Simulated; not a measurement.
## The vacancy V_Rb in Rb2PtF6 (P-3m1) at charge −1

Wanted: the geometry of V_Rb at charge −1 in Rb2PtF6 (P-3m1), and the states that it brings. We take a cell of 54 host atoms with 1 Rb taken out.

Method: plane-wave PAW DFT, PBEsol; relaxation and single points of a defect supercell at fixed charge in a uniform background.

## Step 1: The structure

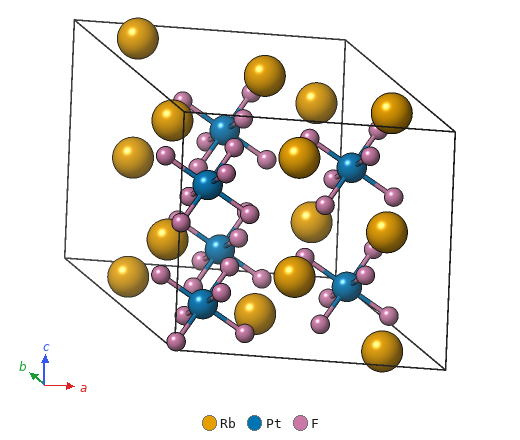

Start, viewed slightly off an axis; rubidium orange, platinum blue, fluorine pink. Some periodic images of atoms are drawn too.

The cell holds 53 atoms: 11 Rb, 6 Pt and 36 F. Its edges and angles: a = 10.302 Å, b = 10.302 Å, c = 9.618 Å, α = 90.0°, β = 90.0°, γ = 120.0°. It derives from Rb2PtF6 (space group P-3m1). Nearest the centre at fractional (0.333, 0.333, 0.358): F21 at 2.99 Å, F25 at 2.99 Å, F19 at 2.99 Å, F15 at 2.99 Å, F9 at 2.99 Å, F12 at 2.99 Å, F13 at 2.99 Å, F11 at 2.99 Å. The cell carries charge −1.

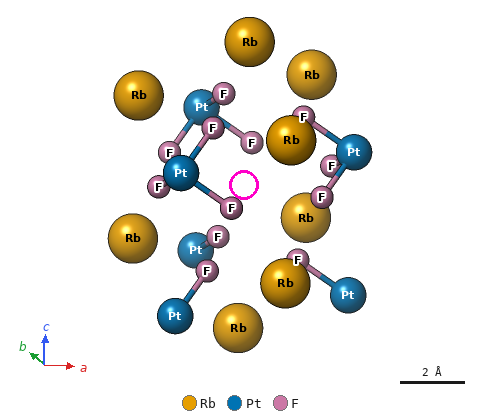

The atoms within 5 Å of the centre. A ring marks the centre wherever it is empty.

The host's dielectric constants go in as inputs: (2.49, 2.49, 2.36) for the electrons alone, (6.36, 6.36, 7.24) with the ions, computed on the host (DFPT, PBEsol).

The cell's shortest repeat is 9.6 Å.

## Step 2: Geometry, PBEsol

Random displacements of about 0.05 Å break the site symmetry at the start, so that the relaxation can reach a distorted minimum if there is one. Forces are taken at one point at (¼, ¼, ¼). The cell holds 1 electron more than the neutral one, with a uniform background that keeps it neutral on the whole.

The input, qm1.relax/input.yaml:

```yaml
crystal:
  lattice:
    - [8.92193332, 5.15108055, 0.0]
    - [-8.92193327, 5.15108064, 0.0]
    - [0.0, 0.0, 9.61846261]
  atoms:
    - { symbol: Rb, position: [0.0, 0.66666667, 0.35756241] }
    - { symbol: Rb, position: [0.66666667, 0.0, 0.35756241] }
    - { symbol: Rb, position: [0.0, 0.33333333, 0.14243759] }
    - { symbol: Rb, position: [0.33333333, 0.0, 0.14243759] }
    - { symbol: Rb, position: [0.66666667, 0.66666667, 0.14243759] }
    - { symbol: Pt, position: [0.0, 0.0, 0.0] }
    - { symbol: Pt, position: [0.33333333, 0.66666667, 0.0] }
    - { symbol: Pt, position: [0.66666667, 0.33333333, 0.0] }
    - { symbol: F, position: [0.0, 0.15894528, 0.39040639] }
    - { symbol: F, position: [0.33333333, 0.82561195, 0.39040639] }
    - { symbol: F, position: [0.66666667, 0.49227862, 0.39040639] }
    - { symbol: F, position: [0.17438805, 0.50772138, 0.39040639] }
    - { symbol: F, position: [0.50772138, 0.17438805, 0.39040639] }
    - { symbol: F, position: [0.84105472, 0.84105472, 0.39040639] }
    - { symbol: F, position: [0.15894528, 0.0, 0.39040639] }
    - { symbol: F, position: [0.49227862, 0.66666667, 0.39040639] }
    - { symbol: F, position: [0.82561195, 0.33333333, 0.39040639] }
    - { symbol: F, position: [0.0, 0.84105472, 0.10959361] }
    - { symbol: F, position: [0.33333333, 0.50772138, 0.10959361] }
    - { symbol: F, position: [0.66666667, 0.17438805, 0.10959361] }
    - { symbol: F, position: [0.15894528, 0.15894528, 0.10959361] }
    - { symbol: F, position: [0.49227862, 0.82561195, 0.10959361] }
    - { symbol: F, position: [0.82561195, 0.49227862, 0.10959361] }
    - { symbol: F, position: [0.17438805, 0.66666667, 0.10959361] }
    - { symbol: F, position: [0.50772138, 0.33333333, 0.10959361] }
    - { symbol: F, position: [0.84105472, 0.0, 0.10959361] }
    - { symbol: Rb, position: [0.0, 0.66666667, 0.85756241] }
    - { symbol: Rb, position: [0.33333333, 0.33333333, 0.85756241] }
    - { symbol: Rb, position: [0.66666667, 0.0, 0.85756241] }
    - { symbol: Rb, position: [0.0, 0.33333333, 0.64243759] }
    - { symbol: Rb, position: [0.33333333, 0.0, 0.64243759] }
    - { symbol: Rb, position: [0.66666667, 0.66666667, 0.64243759] }
    - { symbol: Pt, position: [0.0, 0.0, 0.5] }
    - { symbol: Pt, position: [0.33333333, 0.66666667, 0.5] }
    - { symbol: Pt, position: [0.66666667, 0.33333333, 0.5] }
    - { symbol: F, position: [0.0, 0.15894528, 0.89040639] }
    - { symbol: F, position: [0.33333333, 0.82561195, 0.89040639] }
    - { symbol: F, position: [0.66666667, 0.49227862, 0.89040639] }
    - { symbol: F, position: [0.17438805, 0.50772138, 0.89040639] }
    - { symbol: F, position: [0.50772138, 0.17438805, 0.89040639] }
    - { symbol: F, position: [0.84105472, 0.84105472, 0.89040639] }
    - { symbol: F, position: [0.15894528, 0.0, 0.89040639] }
    - { symbol: F, position: [0.49227862, 0.66666667, 0.89040639] }
    - { symbol: F, position: [0.82561195, 0.33333333, 0.89040639] }
    - { symbol: F, position: [0.0, 0.84105472, 0.60959361] }
    - { symbol: F, position: [0.33333333, 0.50772138, 0.60959361] }
    - { symbol: F, position: [0.66666667, 0.17438805, 0.60959361] }
    - { symbol: F, position: [0.15894528, 0.15894528, 0.60959361] }
    - { symbol: F, position: [0.49227862, 0.82561195, 0.60959361] }
    - { symbol: F, position: [0.82561195, 0.49227862, 0.60959361] }
    - { symbol: F, position: [0.17438805, 0.66666667, 0.60959361] }
    - { symbol: F, position: [0.50772138, 0.33333333, 0.60959361] }
    - { symbol: F, position: [0.84105472, 0.0, 0.60959361] }
  host:
    repeats: [1, 1, 2]
    atoms:
      - { symbol: Rb, position: [0.0, 0.66666667, 0.71512482] }
      - { symbol: Rb, position: [0.33333333, 0.33333333, 0.71512482] }
      # ... 25 more atoms of the perfect host
total_charge: -1
basis:
  ecutwfc: 420
  xc_grid: 2
hamiltonian:
  xc: pbesol
kpoints:
  mp_grid: { grid: [1, 1, 1], shift: [0.25, 0.25, 0.25] }
scf:
  occupations: { method: fixed }
  max_iter: 60
output:
  forces: true
  charged_corrections:
    epsilon: [2.49, 2.49, 2.36]
    static_epsilon: [6.36, 6.36, 7.24]
    defect_position: [0.333333, 0.333333, 0.355488]
relax:
  f_tol: 0.02
  max_steps: 80
  random_displacement: { amplitude: 0.05, seed: 6875 }
checkpoint:
  write: "../qm1.relax.run"
  compress: false
  write_wavefunctions: true
  write_every: 100000
```

Command:

```
$ dft run input.yaml --threads 4 --pin off --max-ram 6594MiB --backend cpu --events-out ev --progress --plain --runs-dir out
```

Numbers of over 12 decimals in the logs are rounded to 6 here.

The program printed:

```text
[... repeated set-up lines and file paths are left out, and long positions are rounded to six places ...]
Engine: dft, aarch64-unknown-linux-gnu
Pseudopotentials: kind: paw
Pseudopotential: Rb, paw, valence charge 9, recommended cutoff 420 eV (normal), Rb.paw
Pseudopotential: Pt, paw, valence charge 18, recommended cutoff 420 eV (normal), Pt.paw
Pseudopotential: F, paw, valence charge 7, recommended cutoff 420 eV (normal), F.paw
Functional definition: PBEsol
  exchange = pbesol_x
  correlation = pbesol_c
Crystal: 53 atoms, lattice volume = 884.083 Å³
Basis set: ecut = 420 eV, 17277 PW (Γ), exchange–correlation on 144×144×144 points (8 copies of the dense FFT grid, shifted against one another)
Bands: 283, of which v1, the nominal top of the filled ones, is band 230 counted from 1 (229 counted from 0)
Symmetry: 1 space group operations
k-points: 1
Non-local potential: Rb, projectors of the file, l = 0: 3, l = 1: 2, l = 2: 2
Non-local potential: Pt, projectors of the file, l = 0: 3, l = 1: 2, l = 2: 2, l = 3: 1
Non-local potential: F, projectors of the file, l = 0: 2, l = 1: 2, l = 2: 1
PAW form: soft (Blöchl's): semilocal exchange-correlation on the pseudo side does not see the compensation charge
PAW frozen core: Rb, regenerated for the run's functional, and the local potential with it (the file was generated under x = pbe(κ = 0.804, μ = 0.219515), c = pbe(β = 0.066725))
PAW frozen core: Pt, regenerated for the run's functional, and the local potential with it (the file was generated under x = pbe(κ = 0.804, μ = 0.219515), c = pbe(β = 0.066725))
PAW frozen core: F, regenerated for the run's functional, and the local potential with it (the file was generated under x = pbe(κ = 0.804, μ = 0.219515), c = pbe(β = 0.066725))
PAW one-centre angular grid: Rb, 110 points (default); XC on 64 Gauss nodes
PAW one-centre angular grid: Pt, 590 points (default); XC on 64 Gauss nodes
PAW one-centre angular grid: F, 110 points (default); XC on 64 Gauss nodes
Initial density: superposition of atomic densities (neutral atoms scaled as one to the charged cell's electrons: chi_scale 0, normalization atom), corrected by the library's trained network
Initial wavefunctions: pseudopotential atomic-orbital guess
Functional: x = pbesol(κ = 0.804, μ = 0.123457), c = pbesol(β = 0.046)
SCF iter   1: F=—  HF=-138512.562928 eV  |F-HF|=—  |Δ(HF+E_count)|=         —  Δρ=1.64e-2  dr2=1.42e0  ethr=1.77e-3  ⟨swp⟩=5.0  Hψ=859  notcnv=0  defer=50
preconditioner: auto → Resta (q_TF=auto, 2.447 Å⁻¹)  ε∞=3.6  [insulator: Δε(μ)=2.493 eV  Ē_g=15.870 eV  n_scr=216 (ndim 8)  ℏωp=25.3 eV  f_vac=0.133  ε∞_Penn≈3.6]
SCF iter   2: F=—  HF=-138512.174183 eV  |F-HF|=—  |Δ(HF+E_count)|=   3.89e-1  Δρ=4.06e-3  dr2=1.37e-1  ethr=3.09e-4  ⟨swp⟩=2.0  Hψ=504  notcnv=0  defer=47
SCF iter   3: F=—  HF=-138512.151043 eV  |F-HF|=—  |Δ(HF+E_count)|=   2.31e-2  Δρ=1.32e-3  dr2=1.68e-2  ethr=2.98e-5  ⟨swp⟩=2.0  Hψ=365  notcnv=0  defer=51
SCF iter   4: F=—  HF=-138512.151164 eV  |F-HF|=—  |Δ(HF+E_count)|=   1.21e-4  Δρ=5.69e-4  dr2=3.71e-3  ethr=3.66e-6  ⟨swp⟩=3.0  Hψ=445  notcnv=0  defer=51
SCF iter   5: F=—  HF=-138512.151374 eV  |F-HF|=—  |Δ(HF+E_count)|=   2.09e-4  Δρ=2.82e-4  dr2=6.70e-4  ethr=8.07e-7  ⟨swp⟩=2.0  Hψ=444  notcnv=0  defer=51
SCF iter   6: F=—  HF=-138512.151306 eV  |F-HF|=—  |Δ(HF+E_count)|=   6.77e-5  Δρ=1.16e-4  dr2=1.27e-4  ethr=1.46e-7  ⟨swp⟩=2.0  Hψ=428  notcnv=0  defer=50
SCF iter   7: F=—  HF=-138512.151307 eV  |F-HF|=—  |Δ(HF+E_count)|=   1.13e-6  Δρ=3.16e-5  dr2=1.42e-5  ethr=2.76e-8  ⟨swp⟩=2.0  Hψ=356  notcnv=0  defer=50
SCF iter   8: F=-138512.151303 eV  HF=-138512.151308 eV  |F-HF|=5.09e-6  |Δ(HF+E_count)|=   9.72e-7  Δρ=3.14e-5  dr2=6.22e-6  ethr=2.17e-9  ⟨swp⟩=4.0  Hψ=898  notcnv=0
SCF 1 converged in 8 iterations: F = -138512.151303 eV  dr2 = 6.22e-6
  greatest PAW one-centre occupation: 1.000 electrons in one spin orbital (limit 2), on the Pt atom at site 34 (counted from 0), in its partial waves of l = 0
relax step   1: F+E_penalty+E_count = -138512.15130283 eV  Δ(F+E_penalty+E_count) = +0.000e0 eV  max|allowed force component| = 3.215e0 eV/Å  Δτ_max = 0.0000 Å  (8 SCF iters, dr2 threshold 1.00e-5 eV, accepted)
[... the SCF cycles and remarks between the steps are left out from here to the last step ...]
relax step   2: F+E_penalty+E_count = -138513.00433723 eV  Δ(F+E_penalty+E_count) = -8.530e-1 eV  max|allowed force component| = 4.948e-1 eV/Å  Δτ_max = 0.1998 Å  (7 SCF iters, dr2 threshold 1.00e-4 eV, accepted)
relax step   3: F+E_penalty+E_count = -138513.09042808 eV  Δ(F+E_penalty+E_count) = -8.609e-2 eV  max|allowed force component| = 1.760e-1 eV/Å  Δτ_max = 0.1044 Å  (8 SCF iters, dr2 threshold 1.53e-5 eV, accepted)
relax step   4: F+E_penalty+E_count = -138513.10330209 eV  Δ(F+E_penalty+E_count) = -1.287e-2 eV  max|allowed force component| = 9.838e-3 eV/Å  Δτ_max = 0.0394 Å  (7 SCF iters, dr2 threshold 1.94e-6 eV, accepted)
iter 1 solved again at ethr=1.70e-10 eV; its pass at ethr=3.10e-3 eV (dr2=7.82e-7 eV) is discarded
SCF iter   1: F=—  HF=-138513.103428 eV  |F-HF|=—  |Δ(HF+E_count)|=         —  Δρ=1.01e-5  dr2=7.83e-7  ethr=1.70e-10  ⟨swp⟩=1.0  Hψ=709  notcnv=0  defer=41
SCF iter   2: F=—  HF=-138513.103302 eV  |F-HF|=—  |Δ(HF+E_count)|=   1.26e-4  Δρ=4.29e-6  dr2=2.11e-7  ethr=1.70e-10  ⟨swp⟩=2.0  Hψ=448  notcnv=0  defer=41
SCF iter   3: F=-138513.103302 eV  HF=-138513.103302 eV  |F-HF|=2.01e-8  |Δ(HF+E_count)|=   1.95e-8  Δρ=2.06e-6  dr2=8.51e-8  ethr=2.17e-11  ⟨swp⟩=3.0  Hψ=712  notcnv=0
SCF 5 converged in 3 iterations: F = -138513.103302 eV  dr2 = 8.51e-8
relax step   5: F+E_penalty+E_count = -138513.10330246 eV  Δ(F+E_penalty+E_count) = -3.610e-7 eV  max|allowed force component| = 9.845e-3 eV/Å  Δτ_max = 0.0000 Å  (3 SCF iters, accepted)
NSCF: frozen V_eff on 1 k-points
the band table was solved once a step of the walk had ended and its energy, with any forces and stress, was formed, with the checks that follow a solve (1154 applications of the Hamiltonian). They found nothing against the state; [...]
SCF converged after 3 iterations
Free energy (F): -138513.103302 eV
Harris-Foulkes:  -138513.103302 eV  (|F-HF|=2.01e-8)
Internal energy: -138513.103302 eV  (E = F + TS)
E sigma→0 (E₀):  -138513.103302 eV
Fermi energy:    3.848088 eV
--- Per-component energies (eV) ---
  E_band       = -4779.805545
  E_kinetic    = 13328.303256
  E_local      = -50597.290597  (includes V_loc(G=0)·N_el)
  E_nonlocal   = 5798.312661
  E_hartree    = 19075.205436
  E_xc         = -5804.378249
  E_vxc        = -6949.825400  (∫ρ·V_xc dr)
  E_paw        = -91115.517101  (= ΣΔE_a)
  E_vpaw       = -4509.789335  (= ΣTr[D̂ρ^β])
  E_aug_tail   = 0.072800  (compensation charges beyond the density's cutoff)
  E_ewald      = -29202.421708
  E_core_change = 4.610200  (= ΣΔE_core)
  E_smearing   = -0.000000  (= −TS)
  E_closure    = -0.000000  (closes the sum)
  E_deformation_potential = -12.632019  (in the stress; not in F)
  Σ components = -138513.103302   (vs F -138513.103302, Δ=0.00e0)
--- Forces (eV/Å), atoms counted from 1 ---
  atom   1  Rb     0.00014709     0.00011821     0.00533006
  atom   2  Rb     0.00018747    -0.00018583     0.00506825
  [... 6 atoms left out ...]
  atom   9  F      0.00119645     0.00435792     0.00610375
  [... 1 atom left out ...]
  atom  11  F     -0.00342508    -0.00478715     0.00585498
  atom  12  F      0.00443338    -0.00129243     0.00471002
  atom  13  F     -0.00373064    -0.00120840     0.00491301
  [... 1 atom left out ...]
  atom  15  F     -0.00175719     0.00439832     0.00489872
  atom  16  F      0.00257336    -0.00268004     0.00672960
  [... 2 atoms left out ...]
  atom  19  F     -0.00063338     0.00141821    -0.00756131
  [... 1 atom left out ...]
  atom  21  F      0.00005415    -0.00084863    -0.00833124
  [... 3 atoms left out ...]
  atom  25  F      0.00089067    -0.00111316    -0.00672317
  [... 22 atoms left out ...]
  atom  48  F      0.00009976     0.00706451    -0.00387399
  [... 5 atoms left out ...]
  max |Σ_I F_I| component: 1.70e-4 eV/Å
--- Charged-cell corrections in eV (Makov–Payne, q = -1.000 e, ε = [6.360, 6.360, 7.240]) ---
  F (periodic)     = -138513.103302  (uncorrected; the corrections below are reported, never added to it)
  E_corr1          = +0.322786  (monopole, q²α_M/2ε̄L, of the cell on which ε is isotropic)
  F Makov-Payne    = -138512.780517  (F + E_corr1; no measured alignment; for a localised charge, not one spread in a band: unchecked)
  no potential alignment in this run, which stands beside a crystal: run the host's input off dft write-host-input, and read the two finished runs by dft place-levels (neither reads a slab, a wire or a sheet, whose cell leaves a vacuum)
--- Band table (eV) ---
  k-point 0: bands = ["-95.1594", "-95.1587", "-95.1587", "-95.0898", [... 275 left out ...] "13.9518", "13.9536", "14.0474", "14.0686"]
--- Relaxed structure (5 steps of the walk, 5 accepted, 0 SCFs on fresh bases) ---
  F+E_penalty+E_count = -138513.10330246 eV   max|allowed force component| = 9.845e-3 eV/Å
  atoms:
    - { symbol: Rb, position: [-0.000956, 0.666584, 0.354162] }
    - { symbol: Rb, position: [0.665658, -0.000112, 0.354198] }
    [... 6 atoms left out ...]
    - { symbol: F, position: [-0.012439, 0.149477, 0.392724] }
    [... 1 atom left out ...]
    - { symbol: F, position: [0.677504, 0.494489, 0.392690] }
    - { symbol: F, position: [0.171219, 0.517092, 0.392419] }
    - { symbol: F, position: [0.516191, 0.172351, 0.392543] }
    [... 1 atom left out ...]
    - { symbol: F, position: [0.148527, -0.011782, 0.392872] }
    - { symbol: F, position: [0.493331, 0.677887, 0.392500] }
    [... 2 atoms left out ...]
    - { symbol: F, position: [0.332286, 0.512151, 0.103799] }
    [... 1 atom left out ...]
    - { symbol: F, position: [0.153105, 0.153881, 0.104410] }
    [... 3 atoms left out ...]
    - { symbol: F, position: [0.511761, 0.333498, 0.103850] }
    [... 22 atoms left out ...]
    - { symbol: F, position: [0.147108, 0.147943, 0.617017] }
    [... 5 atoms left out ...]
```

Elapsed: 48 s, on 4 threads of Arm Neoverse V2, shared host; peak memory 1.7 GiB.

Relaxation path:

```tsv
step	energy less that of the first step (eV)	largest force component (eV/Å)
1	0.0000	3.2149
2	-0.8530	0.4949
3	-0.9391	0.1760
4	-0.9520	0.0098
5	-0.9520	0.0098
```

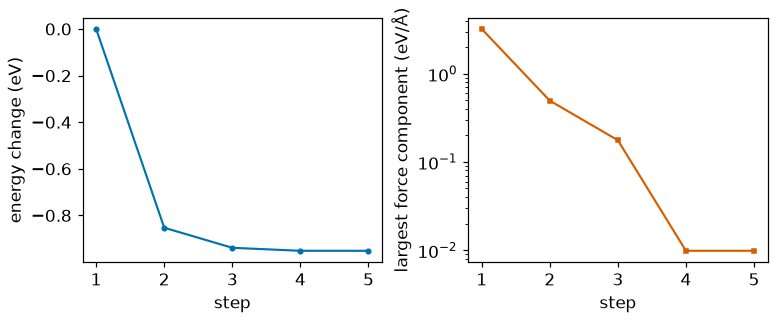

Energy and largest force along the relaxation.

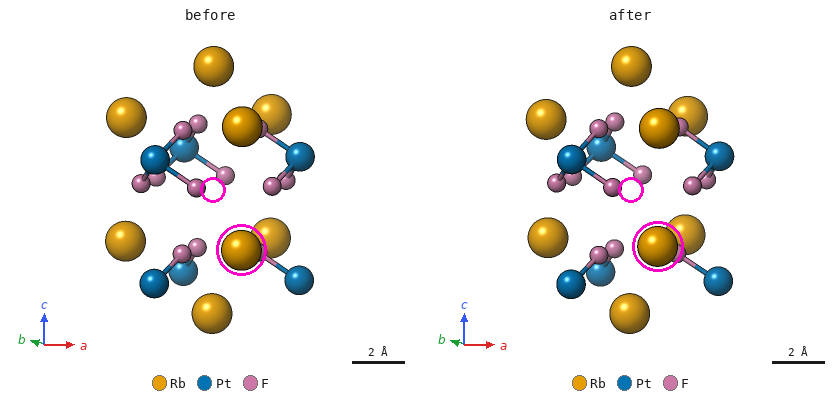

Before and after: the atoms that start within 5 Å of the centre. Rb4, which moves most, is ringed if it is among them. A ring with no atom in it marks the empty centre.

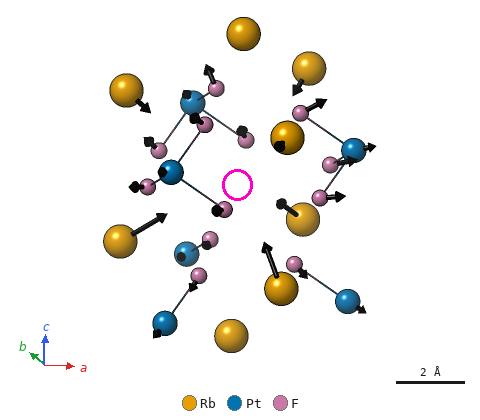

Displacements in the relaxation from the typed sites near the centre, exaggerated, the mean shift taken out; the longest in the cell stands for 0.23 Å. A ring marks the centre wherever it is empty.

The atoms that moved most (Å, from the sites as typed, ahead of the random displacement, the mean shift of all atoms taken out):

```tsv
atom	dx	dy	dz	length
Rb4	-0.163	0.095	0.135	0.232
Rb3	0.162	0.093	0.135	0.231
Rb5	0.000	-0.186	0.134	0.230
F48	0.000	-0.112	0.074	0.135
F46	-0.097	0.054	0.070	0.131
F52	0.093	0.056	0.071	0.130
F15	0.020	-0.109	0.026	0.114
F11	0.084	0.072	0.025	0.114
```

The largest force component ends at 0.0098 eV/Å, within the tolerance of 0.02 eV/Å. The energy fell by 0.95 eV, counted from the randomly displaced start.

Neighbours of the ideal centre at the end:

```tsv
atom	distance (Å)
F25	3.055
F21	3.060
F19	3.061
F13	3.088
F11	3.091
F16	3.095
F15	3.100
F9	3.105
F12	3.106
F52	3.132
F46	3.140
F48	3.145
```

(Part 1 of 2 ends here.)

[Logs are printed without paths, hosts, clocks, repeated set-up lines and the standing remarks that a program may print on its own settings, such as how far it seeks lower states.]

[Hosts, paths, dates, database ids (printed as entryN), source tags and the programs' standing remarks are cut or masked in the printed files.]

[A defect's name tells the site on which it was built; relaxed atoms can leave that site.]

[For some hosts the program warned that the k-mesh of the response run may be too coarse for force constants and the static dielectric constant; such warnings are not shown here.]
